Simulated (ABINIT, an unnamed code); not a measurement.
Two runs on BaLiF3 (Pm-3m).

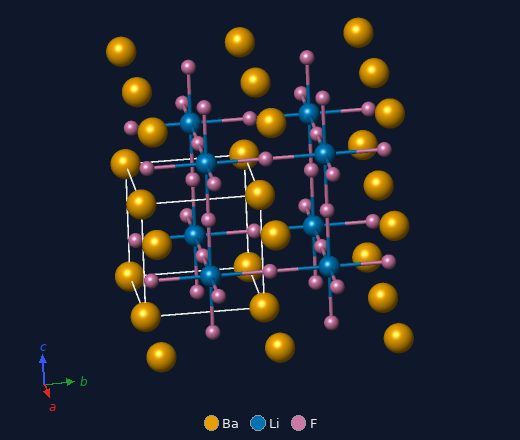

The structure (barium orange, lithium blue, fluorine pink). 2×2×2 cells are drawn. Some periodic images of atoms are drawn too.

```
Ba Li F
1.0
     3.98858    0.00000    0.00000
     0.00000    3.98858    0.00000
     0.00000    0.00000    3.98858
Ba Li F
1 1 3
Direct
  0.00000 0.00000 0.00000
  0.50000 0.50000 0.50000
  0.00000 0.50000 0.50000
  0.50000 0.50000 0.00000
  0.50000 0.00000 0.50000
```

The cell and positions are those that the Materials Project relaxed with its own functionals (PBE, PBE+U or r2SCAN), kept fixed. Spin-orbit coupling is left out unless a run names it.

The first (ABINIT, G0W0 on LDA, norm-conserving files, 2×2×2 mesh, 59 bands, screening to 114.3 eV, Godby-Needs plasmon pole) moved the gap on the mesh from 6.55 eV to 10.00 eV.

Q: What gap does the second give (ABINIT, G0W0 on LDA, norm-conserving files, 2×2×2 mesh, 59 bands, screening to 114.3 eV, contour deformation)?

9.96 eV, that is −0.04 eV from the first. These two treatments agree here; that need not hold for other pole counts or grids.

In the G0W0 run levels were corrected at 1 k point alone, so a gap called «on the mesh» is the least over those, and an edge elsewhere would be missed.

The 2×2×2 mesh is coarse for this cell, which bears on the long-range parts of exchange and screening.

Wall times in the study that this comes from, which may hold more runs than are used here (ABINIT, LDA, BaLiF3, 5 atoms, cutoff 36 Ha), all on 1 thread of Arm Neoverse V1, shared host:

| run | k-mesh | bands | screening cutoff | frequencies | wall time |
| --- | --- | --- | --- | --- | --- |
| SCF | 6×6×6 | – | – | – | 66 s |
| states at fixed density | 2×2×2 | 132 | – | – | 2 min |
| screening | 2×2×2 | 59 | 4.2 Ha | plasmon pole | 23 s |
| G0W0 self-energy | 2×2×2 | 59 | 4.2 Ha | plasmon pole | 6.6 s |
| screening | 2×2×2 | 59 | 4.2 Ha | – | 22 s |
| G0W0 self-energy | 2×2×2 | 59 | 4.2 Ha | contour deformation | 7.1 s |

Each time is that of one step. Some steps read the files of earlier runs, which need not all be listed here.

[Paths, hosts, dates, memory and timing lines, banners, echoed tables and standing remarks are left out of the program output.]

[Logs are printed without paths, hosts, clocks, repeated set-up lines and the standing remarks that a program may print on its own settings, such as how far it seeks lower states.]

[Runs of the session that timed out or met a known fault of the program may be left out.]

[Hosts, paths, dates, database ids (printed as entryN), source tags and the programs' standing remarks are cut or masked in the printed files.]

[G0W0 gaps are taken among the corrected bands and points alone; a level outside them can change the order at an edge.]

[Where the unnamed code stands beside ABINIT at settings called matched, ABINIT's density can come from a denser mesh and the files from another edition; pairs whose starting gaps differed by over 0.03 eV were left out, so agreement reads better than it is.]
